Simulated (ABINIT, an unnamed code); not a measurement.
# InP (F-43m): elastic constants by linear response, part 2 of 4

Wanted: the second derivatives of the energy of InP (F-43m) by strain, field and displacement.

ABINIT 10.8.3; DFT LDA, scalar-relativistic, plane waves, HGH norm-conserving pseudopotentials.

So far. Step 3 (Relaxation): The volume changes by -6.7 % in this run and stands -6.7 % from the first cell. The relaxed cell has a = 5.727 Å (conventional setting).

The database entry behind the starting cell differs from later determinations by our own check (0.1 to 0.3 % short, probably kX units), so it need not match the best structure at ambient conditions.

## (6) Linear response at Γ

The derivative of the wavefunctions by k comes first, since the response to a field is built on it; then the field and the displacements that symmetry doesn't supply are solved at q = 0. Strain perturbations add the elastic and piezoelectric tensors.

It reads the wavefunctions written in step 4.

Input file dfpt_gamma.abi:

```
ndtset 2

# common to the responses
getwfk_filepath "gso_WFK"
kptopt 2
nqpt 1
qpt 0.0 0.0 0.0
asr 0
chneut 0

# d/dk
rfelfd1 2
rfdir1 1 1 1
iscf1 -3
tolwfr1 1.0d-20

# displacements, field, strain
rfphon2 1
rfatpol2 1 2
rfdir2 1 1 1
rfelfd2 3
getddk2 1
rfstrs2 3
tolvrs2 1.0d-10
prtwf2 0

# basis, mesh and filling
ecut 31.0
ecutsm 3.0
ixc 7
ngkpt 6 6 6
nshiftk 4
shiftk 
    0.5 0.5 0.5
    0.5 0.0 0.0
    0.0 0.5 0.0
    0.0 0.0 0.5
istwfk *1
occopt 1
nband 4
nstep 100
diemac 9.0
prtebands 0
prtgsr 0
useylm 1

# cell and atoms
acell 7.653106437 7.653106437 7.653106437
rprim 
    -0.7071067812 0.0 0.7071067812
    0.0 0.7071067812 0.7071067812
    -0.7071067812 0.7071067812 0.0
ntypat 2
znucl 49 15
natom 2
typat 1 2
xred 
    0.0 0.0 0.0
    0.25 0.25 0.25
pp_dirpath "./pseudo"
pseudos "In.hgh, P.hgh"
```

Launch:

```
$ OMP_NUM_THREADS=1 mpirun -n 4 abinit dfpt_gamma.abi > dfpt_gamma.log
```

Numbers of over 12 decimals in the logs are rounded to 6 here.

dfpt_gamma.abo, the main output file:

```text
[banners, grids, parts of the stress and lines that vanish by symmetry left out]
- input  file    -> dfpt_gamma.abi
- output file    -> dfpt_gamma.abo
- root for input  files -> dfpt_gammai
[...]
DATASET    1 : space group F-4 3 m (#216); Bravais cF (face-center cubic)
[...]
nfft =       64000          nkpt =         432
[...]
DATASET    2 : space group F-4 3 m (#216); Bravais cF (face-center cubic)
[...]
nfft =       64000          nkpt =         432
[...]
== DATASET  1 ==================================================================
[...]
cutoff_energies: {ecut:  31.0, pawecutdg:  -1.0, }
[...]
Exchange-correlation functional for the present dataset will be:
  LDA: Perdew-Wang 92 LSD fit to Ceperley-Alder data - ixc=7
[...]
- 15.00000   5.00000     10605                znucl, zion, pspdat
[...]
Perturbation : derivative vs k along direction   1
[...]
-ETOT  1  -8.311763     -8.312E+00 5.238E+02 0.000E+00
 ETOT  2  -8.336562     -2.480E-02 8.768E+00 0.000E+00
 ETOT  3  -8.336795     -2.334E-04 3.306E-02 0.000E+00
 ETOT  4  -8.336801     -5.594E-06 2.635E-03 0.000E+00
 ETOT  5  -8.336801     -1.844E-07 1.087E-05 0.000E+00
[...]
At SCF step   16   max residual=  9.98E-21 < tolwfr=  1.00E-20 =>converged.
[...]
Perturbation : derivative vs k along direction   2
[...]
-ETOT  1  -8.311763     -8.312E+00 5.238E+02 0.000E+00
[...]
At SCF step   16   max residual=  9.98E-21 < tolwfr=  1.00E-20 =>converged.
[...]
Perturbation : derivative vs k along direction   3
[...]
-ETOT  1  -8.311763     -8.312E+00 5.238E+02 0.000E+00
[...]
At SCF step   16   max residual=  9.98E-21 < tolwfr=  1.00E-20 =>converged.
[...]
1        1       3.7109994680   -0.0000000000
     1        2      -1.8554997340    0.0000000000
     1        3      -1.8554997340   -0.0000000000
     2        1      -1.8554997340    0.0000000000
     2        2       3.7109994680   -0.0000000000
     2        3       1.8554997340   -0.0000000000
     3        1      -1.8554997340   -0.0000000000
     3        2       1.8554997340   -0.0000000000
     3        3       3.7109994680    0.0000000000
[...]
== DATASET  2 ==================================================================
[...]
cutoff_energies: {ecut:  31.0, pawecutdg:  -1.0, }
[...]
Exchange-correlation functional for the present dataset will be:
  LDA: Perdew-Wang 92 LSD fit to Ceperley-Alder data - ixc=7
[...]
Perturbation : displacement of atom   1   along direction   1
[...]
-ETOT  1   5.997161     -2.736E+01 6.450E-02 4.645E+03
[...]
At SCF step   10       vres2   =  1.56E-12 < tolvrs=  1.00E-10 =>converged.
[...]
Perturbation : displacement of atom   2   along direction   1
[...]
-ETOT  1   53.272769765141     -1.418E+02 2.122E+00 1.747E+05
[...]
At SCF step   10       vres2   =  8.91E-11 < tolvrs=  1.00E-10 =>converged.
[...]
Perturbation : homogeneous electric field along direction   1
[...]
-ETOT  1  -210.43276599692     -2.104E+02 7.909E+01 3.790E+04
[...]
At SCF step   10       vres2   =  4.16E-11 < tolvrs=  1.00E-10 =>converged.
[...]
-ETOT  1   2.136892     -4.972E+00 6.546E+03 3.209E+03
[...]
At SCF step    9       vres2   =  3.75E-11 < tolvrs=  1.00E-10 =>converged.
[...]
-ETOT  1   2.136911     -4.972E+00 6.546E+03 3.209E+03
[...]
-ETOT  1   2.137088     -4.972E+00 6.546E+03 3.209E+03
[...]
-ETOT  1   1.308622     -3.681E+00 1.270E+03 2.340E+03
[...]
-ETOT  1   1.308794     -3.681E+00 1.270E+03 2.340E+03
[...]
At SCF step    9       vres2   =  8.17E-12 < tolvrs=  1.00E-10 =>converged.
[...]
-ETOT  1   1.308380     -3.682E+00 1.270E+03 2.339E+03
[...]
ETOT  8  0.816268     -3.040E-11 8.837E-12 8.840E-10
 ETOT  9  0.816268     -6.279E-13 4.529E-13 9.852E-12
 At SCF step    9       vres2   =  9.85E-12 < tolvrs=  1.00E-10 =>converged.
[...]
Dielectric tensor, in cartesian coordinates,
[...]
1    4   1    4         9.6935405218        -0.0000000000
   1    4   2    4        -0.0000000000        -0.0000000000
   1    4   3    4        -0.0000000000        -0.0000000000
   2    4   1    4        -0.0000000000        -0.0000000000
   2    4   2    4         9.6935405218        -0.0000000000
   2    4   3    4        -0.0000000000        -0.0000000000
   3    4   1    4        -0.0000000000        -0.0000000000
   3    4   2    4        -0.0000000000        -0.0000000000
   3    4   3    4         9.6935405218        -0.0000000000
  Effective charges, in cartesian coordinates,
[...]
1    1   1    4         2.3544578637         0.0000000000
   2    1   1    4         0.0000000000         0.0000000000
   3    1   1    4        -0.0000000000         0.0000000000
   1    2   1    4        -2.3603300648         0.0000000000
   2    2   1    4         0.0000000000         0.0000000000
[...]
Effective charges, in cartesian coordinates,
[...]
Rigid-atom elastic tensor , in cartesian coordinates,
[...]
Rigid-atom proper piezoelectric tensor, in cartesian coordinates,
[...]
2    4   2    6         0.0124225214         0.0000000000
   2    4   3    6         0.0000000000         0.0000000000
   3    4   1    5         0.0000000000         0.0000000000
   3    4   2    5        -0.0000000000         0.0000000000
   3    4   3    5         0.0000000000         0.0000000000
   3    4   1    6         0.0000000000         0.0000000000
   3    4   2    6         0.0000000000         0.0000000000
   3    4   3    6         0.0124225219         0.0000000000
  Phonon wavevector (reduced coordinates) :  0.00000  0.00000  0.00000
 Phonon energies in Hartree :
[...]
Phonon frequencies in cm-1    :
-  6.447753E-01  6.447753E-01  6.447756E-01  3.115029E+02  3.115029E+02
-  3.115029E+02
  Phonon at Gamma, with non-analyticity in the
[...]
Phonon energies in Hartree :
[...]
Phonon frequencies in cm-1    :
-  6.447753E-01  6.447753E-01  6.601484E-01  3.115029E+02  3.115029E+02
-  3.488434E+02
  Phonon at Gamma, with non-analyticity in the
[...]
Phonon energies in Hartree :
[...]
Phonon frequencies in cm-1    :
-  6.447753E-01  6.447756E-01  6.601482E-01  3.115029E+02  3.115029E+02
-  3.488434E+02
  Phonon at Gamma, with non-analyticity in the
[...]
Phonon energies in Hartree :
[...]
Phonon frequencies in cm-1    :
-  6.447753E-01  6.447756E-01  6.601481E-01  3.115029E+02  3.115029E+02
-  3.488434E+02
[...]
fcart2     0.0000000000E+00  0.0000000000E+00  0.0000000000E+00
           strten2     0.0000000000E+00  0.0000000000E+00  0.0000000000E+00
================================================================================
```

Numbers from this step:

- miss of the charge sum rule: 0.005872 e
- largest acoustic frequency at the zone centre before the sum rule: 0.64 cm⁻¹
- highest optical zone-centre mode (no LO-TO term): 311.5 cm⁻¹
- lowest optical zone-centre mode: 311.5 cm⁻¹
- mean high-frequency dielectric constant: 9.694
- largest Born charge in size (third of the trace): 2.360 e

Born charge (rows field, columns displacement), before the sum rule (e), principal values of the symmetric part by kind of site:

```csv
atom,atoms with these values,low,middle,high,mean
In1,1,2.35,2.35,2.35,2.35
P2,1,-2.36,-2.36,-2.36,-2.36
```

In full for P2:

```
-2.36  0.00  0.00
 0.00 -2.36  0.00
 0.00  0.00 -2.36
```

High-frequency dielectric tensor:

```
9.69 0.00 0.00
0.00 9.69 0.00
0.00 0.00 9.69
```

The acoustic modes at Γ come out as far as 0.6 cm⁻¹ from zero, where they should vanish, a small numerical error; the Born charges miss their sum rule by 0.0059 e, which is good.

## (7) Zone-centre analysis

anaddb reads the merged derivatives, imposes the acoustic sum rule and charge neutrality, and adds the LO-TO term along chosen directions. Relaxed-ion constants follow from the clamped ones, the internal strain and the force constants.

Input file anaddb.abi:

```
ddb_filepath "gamma_DDB"
output_file "anaddb.abo"
outdata_prefix "anaddb"
asr 1
chneut 1
enunit 2
eivec 1
nph1l 1
qph1l 0.0 0.0 0.0 1.0
dieflag 3
nph2l 3
qph2l 
    1.0 0.0 0.0 0.0
    0.0 0.0 1.0 0.0
    1.0 1.0 1.0 0.0
elaflag 3
instrflag 1
piezoflag 3
```

Input file mrgddb.in:

```
gamma_DDB
merged
2
dfpt_gammao_DS2_DDB
gso_DDB
```

Launch:

```
$ mrgddb < mrgddb.in > mrgddb.log
$ OMP_NUM_THREADS=1 anaddb anaddb.abi > anaddb.log
```

anaddb.abo, the main output file:

```text
[banners, grids, parts of the stress and lines that vanish by symmetry left out]
-outvars_anaddb: echo values of input variables ----------------------

 Flags :
[...]
Dielectric Tensor and Effective Charges
[...]
Effective charge tensors after
[...]
Phonon wavevector (reduced coordinates) :  0.00000  0.00000  0.00000
 Phonon energies in Hartree :
[...]
Phonon energies in meV     :
-  0.000000E+00  0.000000E+00  0.000000E+00  3.862114E+01  3.862114E+01
-  3.862114E+01
 Phonon frequencies in cm-1    :
-  0.000000E+00  0.000000E+00  0.000000E+00  3.115005E+02  3.115005E+02
-  3.115005E+02
 Phonon frequencies in Thz     :
-  0.000000E+00  0.000000E+00  0.000000E+00  9.338549E+00  9.338549E+00
-  9.338549E+00
 Phonon energies in Kelvin  :
-  0.000000E+00  0.000000E+00  0.000000E+00  4.481797E+02  4.481797E+02
-  4.481797E+02
[...]
-  1  0.00000000E+00  0.00000000E+00 -1.93977108E-03
-     0.00000000E+00  0.00000000E+00  0.00000000E+00
-  2  0.00000000E+00  0.00000000E+00 -1.93977105E-03
-     0.00000000E+00  0.00000000E+00  0.00000000E+00
[...]
-  1  0.00000000E+00  1.93977108E-03  0.00000000E+00
-     0.00000000E+00  0.00000000E+00  0.00000000E+00
-  2  0.00000000E+00  1.93977105E-03  0.00000000E+00
-     0.00000000E+00  0.00000000E+00  0.00000000E+00
[...]
-  1  1.93977108E-03  0.00000000E+00  0.00000000E+00
-     0.00000000E+00  0.00000000E+00  0.00000000E+00
-  2  1.93977105E-03  0.00000000E+00  0.00000000E+00
-     0.00000000E+00  0.00000000E+00  0.00000000E+00
[...]
-  1  0.00000000E+00  0.00000000E+00  1.00748521E-03
-     0.00000000E+00  0.00000000E+00  0.00000000E+00
-  2  0.00000000E+00  0.00000000E+00 -3.73475633E-03
-     0.00000000E+00  0.00000000E+00  0.00000000E+00
[...]
-  1  1.12742538E-07  1.00748520E-03  0.00000000E+00
-     0.00000000E+00  0.00000000E+00  0.00000000E+00
-  2 -4.17937558E-07 -3.73475631E-03  0.00000000E+00
-     0.00000000E+00  0.00000000E+00  0.00000000E+00
[...]
-  1  1.00748520E-03 -1.12742538E-07  0.00000000E+00
-     0.00000000E+00  0.00000000E+00  0.00000000E+00
-  2 -3.73475631E-03  4.17937558E-07  0.00000000E+00
-     0.00000000E+00  0.00000000E+00  0.00000000E+00
[...]
-     1          0.000000     0.000000    -0.000000     0.000000
-     2          0.000000     0.000000     0.000000     0.000000
-     3          0.000000    -0.000000    -0.000000     0.000000
-     4         -0.000000     0.000000     2.890016     2.890016
-     5          0.000323     2.890016    -0.000000     2.890016
-     6          2.890016    -0.000323     0.000000     2.890016
[...]
-   1     Real    0.0000E+00  0.0000E+00  0.0000E+00  0.0000E+00  0.0000E+00  0.0000E+00  0.0000E+00
[...]
-   2     Real    0.0000E+00  0.0000E+00  0.0000E+00  0.0000E+00  0.0000E+00  0.0000E+00  0.0000E+00
[...]
-   3     Real    0.0000E+00  0.0000E+00  0.0000E+00  0.0000E+00  0.0000E+00  0.0000E+00  0.0000E+00
[...]
-   4     Real    0.0000E+00  0.0000E+00  1.2498E-04  0.0000E+00  0.0000E+00  0.0000E+00  1.2498E-04
[...]
-   5     Real    1.5651E-12  1.2498E-04  0.0000E+00  1.3986E-08  0.0000E+00  0.0000E+00  1.2498E-04
[...]
-   6     Real    1.2498E-04  1.5651E-12  0.0000E+00 -1.3986E-08  0.0000E+00  0.0000E+00  1.2498E-04
[...]
Phonon at Gamma, with non-analyticity in the
[...]
Phonon energies in Hartree :
[...]
Phonon energies in meV     :
-  0.000000E+00  0.000000E+00  0.000000E+00  3.862114E+01  3.862114E+01
-  4.324452E+01
 Phonon frequencies in cm-1    :
-  0.000000E+00  0.000000E+00  0.000000E+00  3.115005E+02  3.115005E+02
-  3.487906E+02
 Phonon frequencies in Thz     :
-  0.000000E+00  0.000000E+00  0.000000E+00  9.338549E+00  9.338549E+00
-  1.045648E+01
 Phonon energies in Kelvin  :
-  0.000000E+00  0.000000E+00  0.000000E+00  4.481797E+02  4.481797E+02
-  5.018319E+02
[...]
-  1  0.00000000E+00  0.00000000E+00 -1.93977108E-03
-     0.00000000E+00  0.00000000E+00  0.00000000E+00
-  2  0.00000000E+00  0.00000000E+00 -1.93977105E-03
-     0.00000000E+00  0.00000000E+00  0.00000000E+00
[...]
Phonon at Gamma, with non-analyticity in the
[...]
Phonon energies in Hartree :
[...]
Phonon energies in meV     :
-  0.000000E+00  0.000000E+00  0.000000E+00  3.862114E+01  3.862114E+01
-  4.324452E+01
 Phonon frequencies in cm-1    :
-  0.000000E+00  0.000000E+00  0.000000E+00  3.115005E+02  3.115005E+02
-  3.487906E+02
 Phonon frequencies in Thz     :
-  0.000000E+00  0.000000E+00  0.000000E+00  9.338549E+00  9.338549E+00
-  1.045648E+01
 Phonon energies in Kelvin  :
-  0.000000E+00  0.000000E+00  0.000000E+00  4.481797E+02  4.481797E+02
-  5.018319E+02
[...]
Phonon at Gamma, with non-analyticity in the
[...]
Phonon energies in Hartree :
[...]
Phonon energies in meV     :
-  0.000000E+00  0.000000E+00  0.000000E+00  3.862114E+01  3.862114E+01
-  4.324452E+01
 Phonon frequencies in cm-1    :
-  0.000000E+00  0.000000E+00  0.000000E+00  3.115005E+02  3.115005E+02
-  3.487906E+02
 Phonon frequencies in Thz     :
-  0.000000E+00  0.000000E+00  0.000000E+00  9.338549E+00  9.338549E+00
-  1.045648E+01
 Phonon energies in Kelvin  :
-  0.000000E+00  0.000000E+00  0.000000E+00  4.481797E+02  4.481797E+02
-  5.018319E+02
[...]
-  1  0.00000000E+00  1.93977107E-03  0.00000000E+00
-     0.00000000E+00  0.00000000E+00  0.00000000E+00
-  2  0.00000000E+00  1.93977105E-03  0.00000000E+00
-     0.00000000E+00  0.00000000E+00  0.00000000E+00
[...]
-  1  1.93977108E-03  0.00000000E+00  0.00000000E+00
-     0.00000000E+00  0.00000000E+00  0.00000000E+00
-  2  1.93977105E-03  0.00000000E+00  0.00000000E+00
-     0.00000000E+00  0.00000000E+00  0.00000000E+00
[...]
-  1  1.41115472E-04  6.31281307E-04 -7.72396779E-04
-     0.00000000E+00  0.00000000E+00  0.00000000E+00
-  2 -5.23116267E-04 -2.34016523E-03  2.86328150E-03
-     0.00000000E+00  0.00000000E+00  0.00000000E+00
[...]
-  1  8.10413921E-04 -5.27416544E-04 -2.82997377E-04
-     0.00000000E+00  0.00000000E+00  0.00000000E+00
-  2 -3.00421137E-03  1.95513766E-03  1.04907371E-03
-     0.00000000E+00  0.00000000E+00  0.00000000E+00
[...]
Direction                     Dielectric constant
[...]
Elastic Tensor (clamped ion) (unit:10^2GP):
[...]
Elastic Tensor (relaxed ion) (unit:10^2GP):
[...]
Calculation of the tensor related to piezoelectric effetc
[...]
Proper piezoelectric constants (clamped ion) (unit:c/m^2)
[...]
Increase cutoff energy or k-points sampling.
[...]
Proper piezoelectric constants (relaxed ion) (unit:c/m^2)
[...]
0.00000000      0.00004683      0.00000000
      0.00000000      0.00000000      0.00004687
-
```

This step gave:

```
mean static dielectric constant      : 12.15
highest mode moved by the LO-TO term : 348.8 cm⁻¹
```

No LO-TO term; unit eigenvectors of the mass-weighted matrix, from anaddb's displacements. The modes at Γ (shares of kinetic energy by element, %):

```csv
mode,frequency (cm⁻¹),symmetry,In %,P %
1,0.0,acoustic,79,21
2,0.0,acoustic,79,21
3,0.0,acoustic,79,21
4,311.5,T2,21,79
5,311.5,T2,21,79
6,311.5,T2,21,79
```

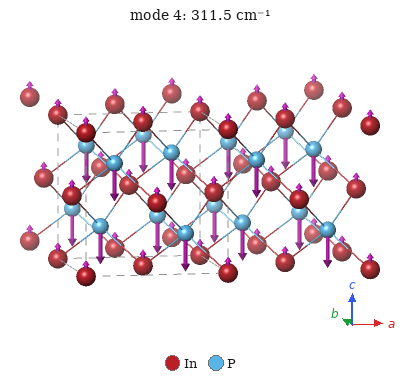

Displacement patterns of mode 4 at Γ; arrows are exaggerated. Bonds to atoms that aren't drawn are left out. 2×2×1 conventional cells are drawn. Some periodic images of atoms are drawn too.

Trace of the oscillator strength, degenerate modes summed. Lines of the infrared spectrum (strongest = 100):

```csv
position (cm⁻¹),lines merged,"IR intensity, relative"
312,3,100
```

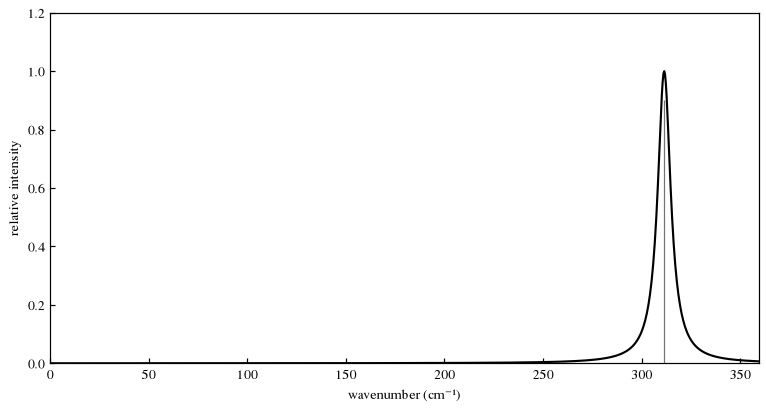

The infrared spectrum, broadened with Lorentzians of width 8 cm⁻¹; bars mark the lines.

Static dielectric tensor (ions relaxed, fixed cell):

```
12.15  0.00  0.00
 0.00 12.15  0.00
 0.00  0.00 12.15
```

The elastic and piezoelectric tensors in this log are not taken as results: a check by finite strains did not confirm the stiffness within 3 %.

The rule moves no optical mode by more than 0.1 cm⁻¹.

[end of part 2 of 4]

[Host names and launcher messages were left out of these logs when they were recorded.]

[Logs are printed without paths, hosts, clocks, repeated set-up lines and the standing remarks that a program may print on its own settings, such as how far it seeks lower states.]

[Hosts, paths, dates, database ids (printed as entryN), source tags and the programs' standing remarks are cut or masked in the printed files.]
